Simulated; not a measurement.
# SiC (F-43m): V_C, q = −2

Aim: the structure, spin and electronic states of V_C in SiC (F-43m) with charge −2. The model is a cell of 96 host atoms with 1 C taken out.

Calculated with an electronic-structure code; plane-wave PAW DFT, r2SCAN; relaxation and single points of a defect supercell at fixed charge in a uniform background.

## Step 1: Set-up

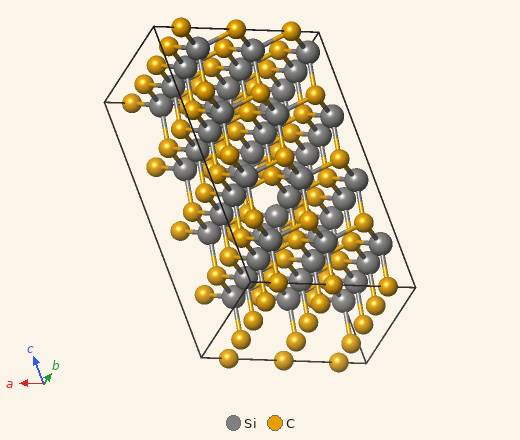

Start, viewed from a free direction; silicon grey, carbon orange. Bonds to atoms that aren't drawn are left out. Some periodic images of atoms are drawn too.

The cell holds 95 atoms: 48 Si and 47 C. Cell: a = 9.242 Å, b = 12.322 Å, c = 12.322 Å, α = 60.0°, β = 60.0°, γ = 60.0°. It derives from SiC (space group F-43m). Nearest the centre at fractional (0.417, 0.562, 0.562): Si84 at 1.89 Å, Si54 at 1.89 Å, Si60 at 1.89 Å, Si53 at 1.89 Å, C77 at 3.08 Å, C85 at 3.08 Å, C48 at 3.08 Å, C46 at 3.08 Å. The cell carries charge −2.

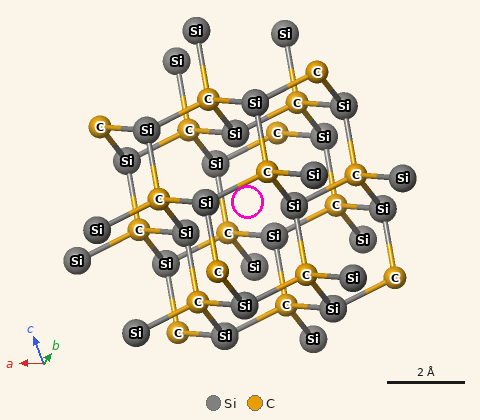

The atoms within 5 Å of the centre. A ring marks the centre wherever it is empty.

Known beforehand: the electronic dielectric constant, 7.06, and the static one, 10.43, computed on the host (DFPT, PBEsol, on the r2SCAN cell), and a cell off the functional's own equilibrium shifts the ionic part.

The cell's shortest repeat is 9.2 Å.

## Step 2: Relaxing the atoms, r2SCAN

Each atom starts 0.05 Å or so off its site in a random direction: a symmetric start keeps its symmetry, and would miss off-centre moves and Jahn–Teller distortions. Forces are taken at one point at (¼, ¼, ¼). The cell holds 2 electrons more than the neutral one, with a uniform background that keeps it neutral on the whole.

qm2.relax/input.yaml reads:

```yaml
crystal:
  lattice:
    - [0.0, 2.17829624, 2.17829624]
    - [2.17829624, 0.0, 2.17829624]
    - [2.17829624, 2.17829624, 0.0]
  atoms:
    - { symbol: Si, position: [0.0, 0.0, 0.0] }
    - { symbol: C, position: [0.25, 0.25, 0.25] }
  supercell: [3, 4, 4]
  defects: [{ vacancy: 53 }]
total_charge: -2
basis:
  ecutwfc: 500
  xc_grid: 2
hamiltonian:
  xc: r2scan
  pseudopotentials: { kind: paw, paw: { folder: soft_1 } }
kpoints:
  mp_grid: { grid: [1, 1, 1], shift: [0.25, 0.25, 0.25] }
scf:
  occupations: { method: fixed }
  max_iter: 100
output:
  forces: true
  charged_corrections: { epsilon: 7.06, static_epsilon: 10.43 }
relax:
  f_tol: 0.02
  max_steps: 80
  random_displacement: { amplitude: 0.05, seed: 7930 }
checkpoint:
  write: "../qm2.relax.run"
  compress: false
  write_wavefunctions: true
  write_every: 100000
```

Started as:

```sh
dft run input.yaml --threads 4 --pin off --max-ram 15073MiB --backend cpu --events-out ev --progress --plain --runs-dir out
```

Numbers of over 12 decimals in the logs are rounded to 6 here.

The log of the run:

```text
[... repeated set-up lines and file paths are left out, and long positions are rounded to six places ...]
Engine: dft, aarch64-unknown-linux-gnu
Pseudopotentials: kind: paw
Pseudopotential: Si, paw, valence charge 4, recommended cutoff 500 eV (meta_gga), soft_1/Si.paw
Pseudopotential: C, paw, valence charge 4, recommended cutoff 500 eV (meta_gga), soft_1/C.paw
Functional definition: r2SCAN
  parameter k0 = 0.174
  parameter k1 = 0.065
  parameter a1 = 4.9479
  exchange = r2scan_x(k0 = k0, k1 = k1, a1 = a1)
  correlation = r2scan_c
Crystal: 95 atoms, lattice volume = 992.252 Å³
Basis set: ecut = 500 eV, 25191 PW (Γ), exchange–correlation on 144×180×180 points (8 copies of the dense FFT grid, shifted against one another)
Bands: 286, of which v1, the nominal top of the filled ones, is band 191 counted from 1 (190 counted from 0)
Symmetry: 1 space group operations
k-points: 1
Non-local potential: Si, projectors of the file, l = 0: 2, l = 1: 2, l = 2: 1
Non-local potential: C, projectors of the file, l = 0: 2, l = 1: 2, l = 2: 1
PAW form: soft (Blöchl's): semilocal exchange-correlation on the pseudo side does not see the compensation charge
PAW frozen core: Si, regenerated for the run's functional (the file was generated under x = pbe(κ = 0.804, μ = 0.219515), c = pbe(β = 0.066725))
PAW frozen core: C, regenerated for the run's functional (the file was generated under x = pbe(κ = 0.804, μ = 0.219515), c = pbe(β = 0.066725))
PAW one-centre angular grid: Si, 302 points (default); XC on 160 Gauss nodes
PAW one-centre angular grid: C, 302 points (default); XC on 219 of its mesh's 2255 points in the sphere
Initial density: superposition of atomic densities (chi_scale 0.1, normalization cell, long waves kept (reshape's long-wave potential 0.10 eV rms))
Initial wavefunctions: pseudopotential atomic-orbital guess
Functional: x = r2scan, c = r2scan; τ floored in thin density (d = 2e-4 eV/Å³)
SCF iter   1: F=—  HF=-42548.841848 eV  |F-HF|=—  |Δ(HF+E_count)|=         —  Δρ=1.29e-1  dr2=2.03e2  dr2_τ=2.41e1  ethr=3.10e-3  ⟨swp⟩=5.0  Hψ=984  notcnv=0  defer=93
preconditioner: auto → Resta (q_TF=auto, 2.327 Å⁻¹)  ε∞=3.9  [insulator: Δε(μ)=0.146 eV  Ē_g=13.494 eV  n_scr=206 (ndim 8)  ℏωp=23.0 eV  f_vac=0.000  ε∞_Penn≈3.9]
SCF iter   2: F=—  HF=-42499.120186 eV  |F-HF|=—  |Δ(HF+E_count)|=    4.97e1  Δρ=4.79e-2  dr2=2.11e1  dr2_τ=2.28e0  ethr=3.10e-3  ⟨swp⟩=4.0  Hψ=666  notcnv=0  defer=93
SCF iter   3: F=—  HF=-42500.216979 eV  |F-HF|=—  |Δ(HF+E_count)|=    1.10e0  Δρ=1.85e-2  dr2=2.39e0  dr2_τ=7.35e-2  ethr=3.10e-3  ⟨swp⟩=3.0  Hψ=448  notcnv=0  defer=93
SCF iter   4: F=—  HF=-42500.889251 eV  |F-HF|=—  |Δ(HF+E_count)|=   6.72e-1  Δρ=6.20e-3  dr2=1.90e0  dr2_τ=1.81e-2  ethr=6.25e-4  ⟨swp⟩=3.0  Hψ=299  notcnv=0  defer=93
SCF iter   5: F=—  HF=-42500.645795 eV  |F-HF|=—  |Δ(HF+E_count)|=   2.43e-1  Δρ=1.94e-3  dr2=9.28e-2  dr2_τ=1.24e-3  ethr=4.99e-4  ⟨swp⟩=3.0  Hψ=299  notcnv=0  defer=93
SCF iter   6: F=—  HF=-42500.653524 eV  |F-HF|=—  |Δ(HF+E_count)|=   7.73e-3  Δρ=2.17e-3  dr2=1.53e-1  dr2_τ=1.28e-3  ethr=2.43e-5  ⟨swp⟩=3.0  Hψ=320  notcnv=0  defer=93
SCF iter   7: F=—  HF=-42500.642737 eV  |F-HF|=—  |Δ(HF+E_count)|=   1.08e-2  Δρ=6.88e-4  dr2=1.59e-2  dr2_τ=1.18e-4  ethr=2.43e-5  ⟨swp⟩=3.0  Hψ=201  notcnv=0  defer=93
SCF iter   8: F=—  HF=-42500.641491 eV  |F-HF|=—  |Δ(HF+E_count)|=   1.25e-3  Δρ=1.67e-4  dr2=5.55e-4  dr2_τ=1.96e-5  ethr=4.17e-6  ⟨swp⟩=4.0  Hψ=343  notcnv=0  defer=93
SCF iter   9: F=—  HF=-42500.640688 eV  |F-HF|=—  |Δ(HF+E_count)|=   8.03e-4  Δρ=5.49e-5  dr2=4.58e-5  dr2_τ=1.51e-6  ethr=1.45e-7  ⟨swp⟩=3.0  Hψ=443  notcnv=0  defer=93
SCF iter  10: F=-42500.640687 eV  HF=-42500.640689 eV  |F-HF|=1.75e-6  |Δ(HF+E_count)|=   7.58e-7  Δρ=1.50e-5  dr2=3.77e-6  dr2_τ=1.61e-7  ethr=2.62e-9  ⟨swp⟩=5.0  Hψ=849  notcnv=0
SCF 1 converged in 10 iterations: F = -42500.640687 eV  dr2 = 3.77e-6
  greatest PAW one-centre occupation: 0.668 electrons in one spin orbital (limit 2), on the C atom at site 37 (counted from 0), in its partial waves of l = 0
relax step   1: F+E_penalty+E_count = -42500.64068695 eV  Δ(F+E_penalty+E_count) = +0.000e0 eV  max|allowed force component| = 2.272e0 eV/Å  Δτ_max = 0.0000 Å  (10 SCF iters, dr2 threshold 1.00e-5 eV, accepted)
[... the SCF cycles and remarks between the steps are left out from here to the last step ...]
relax step   2: F+E_penalty+E_count = -42503.11673433 eV  Δ(F+E_penalty+E_count) = -2.476e0 eV  max|allowed force component| = 1.530e0 eV/Å  Δτ_max = 0.0966 Å  (6 SCF iters, dr2 threshold 1.00e-4 eV, accepted)
relax step   3: F+E_penalty+E_count = -42504.20735475 eV  Δ(F+E_penalty+E_count) = -1.091e0 eV  max|allowed force component| = 4.991e-1 eV/Å  Δτ_max = 0.1503 Å  (6 SCF iters, dr2 threshold 1.00e-4 eV, accepted)
relax step   4: F+E_penalty+E_count = -42504.35131067 eV  Δ(F+E_penalty+E_count) = -1.440e-1 eV  max|allowed force component| = 2.296e-1 eV/Å  Δτ_max = 0.0547 Å  (5 SCF iters, dr2 threshold 2.65e-5 eV, accepted)
relax step   5: F+E_penalty+E_count = -42504.27430775 eV  Δ(F+E_penalty+E_count) = +7.700e-2 eV  max|allowed force component| = 6.041e-1 eV/Å  Δτ_max = 0.0973 Å  (6 SCF iters, dr2 threshold 5.61e-6 eV, rejected (line search))
relax step   6: F+E_penalty+E_count = -42504.37537302 eV  Δ(F+E_penalty+E_count) = -2.406e-2 eV  max|allowed force component| = 4.648e-2 eV/Å  Δτ_max = 0.0255 Å  (7 SCF iters, accepted)
SCF iter   1: F=—  HF=-42504.376547 eV  |F-HF|=—  |Δ(HF+E_count)|=         —  Δρ=1.97e-4  dr2=3.77e-4  dr2_τ=3.10e-4  ethr=8.67e-7  ⟨swp⟩=5.0  Hψ=552  notcnv=0  defer=93
SCF iter   2: F=—  HF=-42504.376561 eV  |F-HF|=—  |Δ(HF+E_count)|=   1.36e-5  Δρ=1.07e-4  dr2=9.60e-5  dr2_τ=9.91e-7  ethr=9.87e-8  ⟨swp⟩=2.0  Hψ=403  notcnv=0  defer=93
SCF iter   3: F=—  HF=-42504.375806 eV  |F-HF|=—  |Δ(HF+E_count)|=   7.54e-4  Δρ=2.10e-5  dr2=4.23e-6  dr2_τ=2.98e-7  ethr=2.51e-8  ⟨swp⟩=2.0  Hψ=360  notcnv=0  defer=91
SCF iter   4: F=—  HF=-42504.375807 eV  |F-HF|=—  |Δ(HF+E_count)|=   8.52e-7  Δρ=5.82e-6  dr2=3.61e-7  dr2_τ=9.76e-9  ethr=1.11e-9  ⟨swp⟩=2.0  Hψ=315  notcnv=0  defer=91
SCF iter   5: F=-42504.375807 eV  HF=-42504.375807 eV  |F-HF|=3.37e-8  |Δ(HF+E_count)|=   1.18e-7  Δρ=1.54e-6  dr2=5.92e-8  dr2_τ=2.06e-9  ethr=2.62e-11  ⟨swp⟩=5.0  Hψ=996  notcnv=0
SCF 7 converged in 5 iterations: F = -42504.375807 eV  dr2 = 5.92e-8
relax step   7: F+E_penalty+E_count = -42504.37580712 eV  Δ(F+E_penalty+E_count) = -4.341e-4 eV  max|allowed force component| = 1.240e-2 eV/Å  Δτ_max = 0.0047 Å  (5 SCF iters, accepted)
NSCF: frozen V_eff on 1 k-points
the band table was solved once a step of the walk had ended and its energy, with any forces and stress, was formed, with the checks that follow a solve (1559 applications of the Hamiltonian). They found nothing against the state; [...]
iter 1 solved again at ethr=1.56e-11 eV; its pass at ethr=3.10e-3 eV (dr2=5.94e-8 eV) is discarded
SCF iter   1: F=—  HF=-42504.375807 eV  |F-HF|=—  |Δ(HF+E_count)|=         —  Δρ=1.53e-6  dr2=5.92e-8  dr2_τ=2.06e-9  ethr=1.56e-11  ⟨swp⟩=1.0  Hψ=794  notcnv=0
SCF iter   2: F=-42504.375807 eV  HF=-42504.375807 eV  |F-HF|=4.05e-9  |Δ(HF+E_count)|=  5.82e-10  Δρ=7.86e-7  dr2=5.23e-9  dr2_τ=2.65e-10  ethr=1.55e-11  ⟨swp⟩=4.0  Hψ=681  notcnv=0
SCF 8 converged in 2 iterations: F = -42504.375807 eV  dr2 = 5.23e-9
NSCF: frozen V_eff on 1 k-points
the band table was solved once a step of the walk had ended and its energy, with any forces and stress, was formed, with the checks that follow a solve (902 applications of the Hamiltonian). They found nothing against the state; [...]
SCF converged after 2 iterations
Free energy (F): -42504.375807 eV
Harris-Foulkes:  -42504.375807 eV  (|F-HF|=4.05e-9)
Internal energy: -42504.375807 eV  (E = F + TS)
E sigma→0 (E₀):  -42504.375807 eV
Fermi energy:    11.320396 eV
--- Per-component energies (eV) ---
  E_band       = 1205.411028
  E_kinetic    = 6353.733354
  E_local      = -4592.846626  (includes V_loc(G=0)·N_el)
  E_nonlocal   = 2092.779890
  E_hartree    = 1573.349396
  E_xc         = -4837.424041
  E_vxc        = -5613.417157  (∫ρ·V_xc dr)
  E_paw        = -29655.288590  (= ΣΔE_a)
  E_vpaw       = -443.102691  (= ΣTr[D̂ρ^β])
  E_aug_tail   = 0.000701  (compensation charges beyond the density's cutoff)
  E_vtau       = 261.564675  (kinetic-family band-sum trace: ∫τ·v_τ [+ j·A + Jᵃ·Aᵃ] dr)
  E_ewald      = -13433.846730
  E_core_change = -4.833161  (= ΣΔE_core)
  E_smearing   = -0.000000  (= −TS)
  E_closure    = 0.000000  (closes the sum)
  E_deformation_potential = -35.909917  (in the stress; not in F)
  Σ components = -42504.375807   (vs F -42504.375807, Δ=0.00e0)
--- Forces (eV/Å), atoms counted from 1 ---
  atom   1  Si    -0.00143485    -0.00140042     0.00174287
  atom   2  C     -0.00048619    -0.00056568    -0.00121180
  [... 43 atoms left out ...]
  atom  46  C     -0.00031272     0.00162556    -0.00346425
  [... 5 atoms left out ...]
  atom  52  C      0.00006953    -0.00205327     0.00361407
  atom  53  Si     0.00845688    -0.00234303    -0.01251764
  atom  54  Si     0.00407484    -0.00457602    -0.00167311
  [... 4 atoms left out ...]
  atom  59  C     -0.00377084    -0.00306291     0.00382518
  atom  60  Si    -0.00034904     0.00492393     0.00391822
  [... 16 atoms left out ...]
  atom  77  C     -0.00299691    -0.00427079    -0.00188793
  [... 5 atoms left out ...]
  atom  83  C     -0.00223213    -0.00570392    -0.00018895
  atom  84  Si     0.00451584     0.00090761     0.01217564
  atom  85  C     -0.00257153     0.00274312     0.00075777
  [... 10 atoms left out ...]
  max |Σ_I F_I| component: 1.24e-2 eV/Å
--- Charged-cell corrections in eV (Makov–Payne, q = -2.000 e, ε = 10.430) ---
  F (periodic)     = -42504.375807  (uncorrected; the corrections below are reported, never added to it)
  E_corr1          = +0.788711  (monopole, q²α_M/2εL)
  F Makov-Payne    = -42503.587096  (F + E_corr1; no measured alignment; for a localised charge, not one spread in a band: unchecked)
  no potential alignment in this run, which stands beside a crystal: run the host's input off dft write-host-input, and read the two finished runs by dft place-levels (neither reads a slab, a wire or a sheet, whose cell leaves a vacuum)
--- Band table (eV) ---
  k-point 0: bands = ["-6.7944", "-5.9704", "-5.7238", "-5.7018", [... 278 left out ...] "17.8528", "17.8877", "17.9000", "17.9185"]
--- Relaxed structure (7 steps of the walk, 6 accepted, 0 SCFs on fresh bases) ---
  F+E_penalty+E_count = -42504.37580712 eV   max|allowed force component| = 1.240e-2 eV/Å
  atoms:
    - { symbol: Si, position: [-0.000380, 0.000432, -0.000146] }
    - { symbol: C, position: [0.082736, 0.063129, 0.062541] }
    [... 43 atoms left out ...]
    - { symbol: C, position: [0.420036, 0.307475, 0.561065] }
    [... 5 atoms left out ...]
    - { symbol: C, position: [0.420009, 0.561689, 0.306849] }
    - { symbol: Si, position: [0.360547, 0.492179, 0.491514] }
    - { symbol: Si, position: [0.323470, 0.523488, 0.741607] }
    [... 4 atoms left out ...]
    - { symbol: C, position: [0.415153, 0.803521, 0.323608] }
    - { symbol: Si, position: [0.323377, 0.742207, 0.522914] }
    [... 16 atoms left out ...]
    - { symbol: C, position: [0.754339, 0.307252, 0.561254] }
    [... 5 atoms left out ...]
    - { symbol: C, position: [0.754297, 0.561806, 0.306722] }
    - { symbol: Si, position: [0.659966, 0.492394, 0.491891] }
    - { symbol: C, position: [0.742982, 0.561011, 0.560419] }
    [... 10 atoms left out ...]
```

It took 2.3 min on 4 threads of Arm Neoverse V2, shared host; peak memory 2.5 GiB; 9 min of CPU time.

Step by step:

```tsv
step	energy less that of the first step (eV)	largest force component (eV/Å)
1	0.0000	2.2716
2	-2.4760	1.5298
3	-3.5667	0.4991
4	-3.7106	0.2296
5	-3.6336	0.6041
6	-3.7347	0.0465
7	-3.7351	0.0124
```

Relaxation step 5 was tried and not accepted.

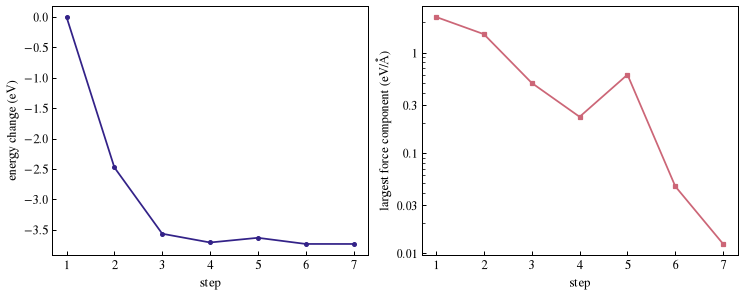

Energy and largest force along the relaxation.

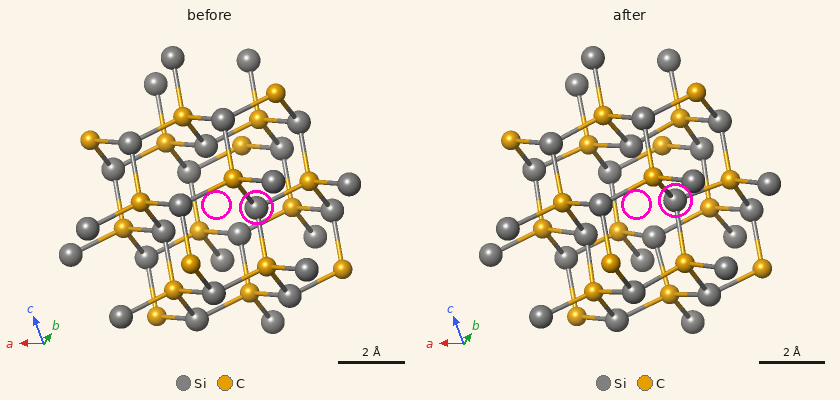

Before and after: the atoms that start within 5 Å of the centre. Si60, which moves most, is ringed if it is among them. A ring with no atom in it marks the empty centre.

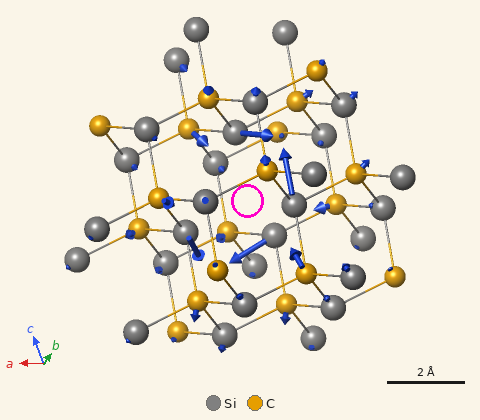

Displacements in the relaxation from the typed sites near the centre, exaggerated, the mean shift taken out; the longest in the cell stands for 0.23 Å. A ring marks the centre wherever it is empty.

The atoms that moved most (Å, from the sites as typed, ahead of the random displacement, the mean shift of all atoms taken out):

```tsv
atom	dx	dy	dz	length
Si60	0.134	0.139	-0.134	0.235
Si54	0.133	-0.134	0.139	0.234
Si53	-0.140	0.108	0.108	0.208
Si84	-0.135	-0.110	-0.111	0.207
C48	0.020	-0.089	0.091	0.129
C59	0.020	0.091	-0.089	0.129
C85	-0.029	-0.060	-0.060	0.090
C22	-0.026	0.059	0.059	0.088
```

The largest force component ends at 0.0124 eV/Å, within the tolerance of 0.02 eV/Å. The energy fell by 3.74 eV, counted from the randomly displaced start.

The atoms nearest to the centre after the run:

```tsv
atom	distance (Å)
Si54	1.815
Si60	1.821
Si84	1.847
Si53	1.856
C48	2.949
C59	2.957
C85	2.994
C22	2.999
```

[end of part 1 of 2]

[Logs are printed without paths, hosts, clocks, repeated set-up lines and the standing remarks that a program may print on its own settings, such as how far it seeks lower states.]

[Hosts, paths, dates, database ids (printed as entryN), source tags and the programs' standing remarks are cut or masked in the printed files.]

[A defect's name tells the site on which it was built; relaxed atoms can leave that site.]

[For some hosts the program warned that the k-mesh of the response run may be too coarse for force constants and the static dielectric constant; such warnings are not shown here.]
